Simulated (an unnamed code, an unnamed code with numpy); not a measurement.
# CaGaSiH: doping and the phonons, part 3 of 3

Does heavy doping soften CaGaSiH?

unnamed code; DFT PBEsol, scalar-relativistic, plane waves, PAW.

So far: Phonons, charge 0 e/cell; Ground state, charge 0.04 e/cell; Phonons, charge 0.04 e/cell; Self-consistent run, charge 0.16 e/cell; Phonons, charge 0.16 e/cell; Self-consistent run, charge 0.4 e/cell.

## 16. Phonons, charge 0.4 e/cell

File input.yaml:

```yaml
crystal:
  lattice:
    - [4.0911002717, 0.0, 0.0]
    - [-2.0455501358, 3.5429967647, 0.0]
    - [0.0, 0.0, 4.7628]
  atoms:
    - { symbol: Ca, position: [0.3333333333, 0.6666666667, -0.0018799192] }
    - { symbol: Ga, position: [0.0, 0.0, 0.5564226651] }
    - { symbol: Si, position: [0.6666666667, 0.3333333333, 0.4350671617] }
    - { symbol: H, position: [0.0, 0.0, 0.9258900925] }
total_charge: 0.4
kpoints:
  mp_grid: { grid: [9, 9, 8] }
hamiltonian:
  xc: pbesol
scf:
  occupations: { method: fermi_dirac, width: 0.1 }
  n_extra_bands: 10
output:
  eigenvalues: true
phonons:
  method: dfpt
```

Started as:

```
$ dft run input.yaml --threads 4 --pin off --max-ram 8192MiB --backend cpu --events-out ev --progress --plain --runs-dir out
```

Numbers of over 12 decimals in the logs are rounded to 6 here.

The program printed:

```text
[...]
Crystal: 4 atoms, lattice volume = 69.036 Å³
Basis set: ecut = 420 eV, 1347 PW (Γ), exchange–correlation on 60×60×64 points (8 copies of the dense FFT grid, shifted against one another)
Bands: 24, of which v1, the nominal top of the filled ones, is band 14 counted from 1 (13 counted from 0)
Symmetry: 6 space group operations
k-points: 185 of 648 (irreducible under 2 space group operations, time reversal used)
[...]
k-point 1: bands = [... 10 lower, 2.8158, 6.1308, 7.1676, 7.1676, 9.0799, 10.4121, 10.4121, 11.4291, ... 6 higher]
  k-point 2: bands = [... 10 lower, 2.0438, 6.9237, 7.3293, 7.3293, 9.3156, 9.9041, 9.9041, 10.9685, ... 6 higher]
  k-point 184: bands = [... 10 lower, 1.6897, 3.2516, 4.9304, 6.1644, 10.3084, 10.7311, 11.3104, 11.9113, ... 6 higher]
[...]
ASR residual: 4.884e-5 → 0.000e0 eV/Å²; symmetrization residual: 6.771e-6 eV/Å²
  ASR residual per site (eV/Å²): 4.88e-5 5.69e-6 3.25e-5 1.00e-5
[...]
[key lines of the parts left out:]
SCF converged after 12 iterations
Free energy (F): -6178.642980 eV
Fermi energy:    7.026684 eV
```

Run time: 55 s. Hardware: 4 threads of Arm Neoverse V2, shared host; peak memory 1 GiB.

## 17. The series

This step: DFT PBEsol, scalar-relativistic, plane waves, PAW (unnamed code with numpy post-processing).

At the cell of the ground state; adiabatic phonons, no LO-TO term. Series, by row:

```
cell charge x on a uniform background (positive: holes) (e/cell)  carriers (cm^-3)  pressure change (GPa)  gap between the band sets (eV)  Fermi level - valence top (eV)  largest force component (eV/Å)  highest Γ mode (cm⁻¹)  lowest optical Γ mode (cm⁻¹)  lowest mode off Γ (cm⁻¹)
                                                            -0.4           5.79e21                 -3.772                          0.2447                           0.907                          0.3078                   1070                           136                         -
                                                           -0.16           2.32e21                 -1.542                          0.2354                          0.5756                          0.1324                   1092                         141.7                         -
                                                           -0.04           5.79e20                 -0.396                           0.224                          0.2649                          0.0357                   1110                         143.4                         -
                                                               0                 0                 -0.007                          0.2202                               -                          0.0066                   1124                         144.4                         -
                                                            0.04           5.79e20                  0.382                          0.2309                         -0.3766                          0.0142                   1124                         146.2                         -
                                                            0.16           2.32e21                  1.633                          0.2571                         -0.7028                          0.0257                   1115                         148.5                         -
                                                             0.4           5.79e21                   4.29                          0.3042                         -0.9485                           0.066                   1092                         150.3                         -
```

The frequency by cell charge x on a uniform background (positive: holes):

```
cell charge x on a uniform background (positive: holes) (e/cell)  highest Γ mode (cm⁻¹)  lowest optical Γ mode (cm⁻¹)
                                                          -0.400                   1070                           136
                                                          -0.160                   1092                           142
                                                          -0.040                   1110                           143
                                                           0.000                   1124                           144
                                                           0.040                   1124                           146
                                                           0.160                   1115                           148
                                                           0.400                   1092                           150
```

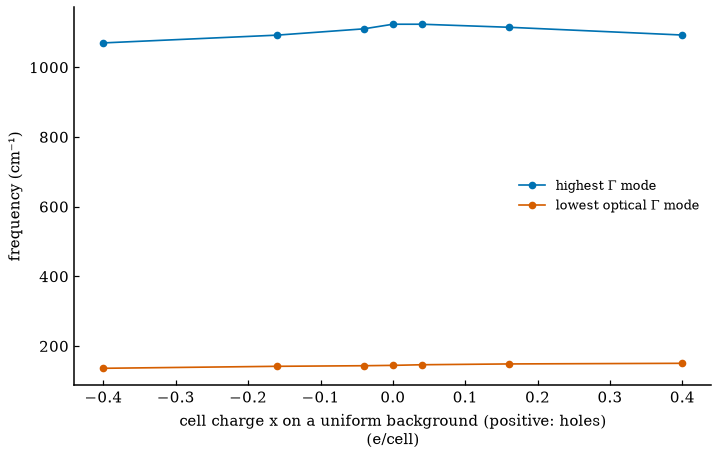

Frequency, plotted against cell charge x on a uniform background (positive: holes).

## 18. Summary of results

| Item | Value |
| --- | --- |
| cell charge x on a uniform background (positive: holes) (e/cell), first and last | -0.4 and 0.4 |
| pressure change (GPa), first and last | -3.772 and 4.29 |
| gap between the band sets (eV), first and last | 0.2447 and 0.3042 |
| Fermi level - valence top (eV), first and last | 0.907 and -0.9485 |
| largest force component (eV/Å), first and last | 0.3078 and 0.066 |
| highest Γ mode (cm⁻¹), first and last | 1070 and 1092 |
| lowest optical Γ mode (cm⁻¹), first and last | 136 and 150.3 |

**Reading.** With electrons at 5.8e21 cm⁻³ the highest zone-centre frequency falls by 4.8 %. With holes at 5.8e21 cm⁻³ the highest zone-centre frequency falls by 2.8 %. The highest zone-centre frequency goes from 1124 to 1092 cm⁻¹ at the last point. Frequencies are ranked by size, not followed by pattern, so where modes cross a single mode can soften far more than these figures show. In the members of the series only the zone centre was solved for the phonons. The ions stay at the places of the neutral crystal. The added charge is neutralised by a uniform background, so no dopant atoms are present, and the pressure of such a cell depends on that convention. Spin–orbit coupling is left out, which can shift and split bands of the heavier elements.

[Launcher and loader lines and one remark on files are left out of these logs.]

[Logs are printed without paths, hosts, clocks, repeated set-up lines and the standing remarks that a program may print on its own settings, such as how far it seeks lower states.]

[Hosts, paths, dates, database ids (printed as entryN), source tags and the programs' standing remarks are cut or masked in the printed files.]
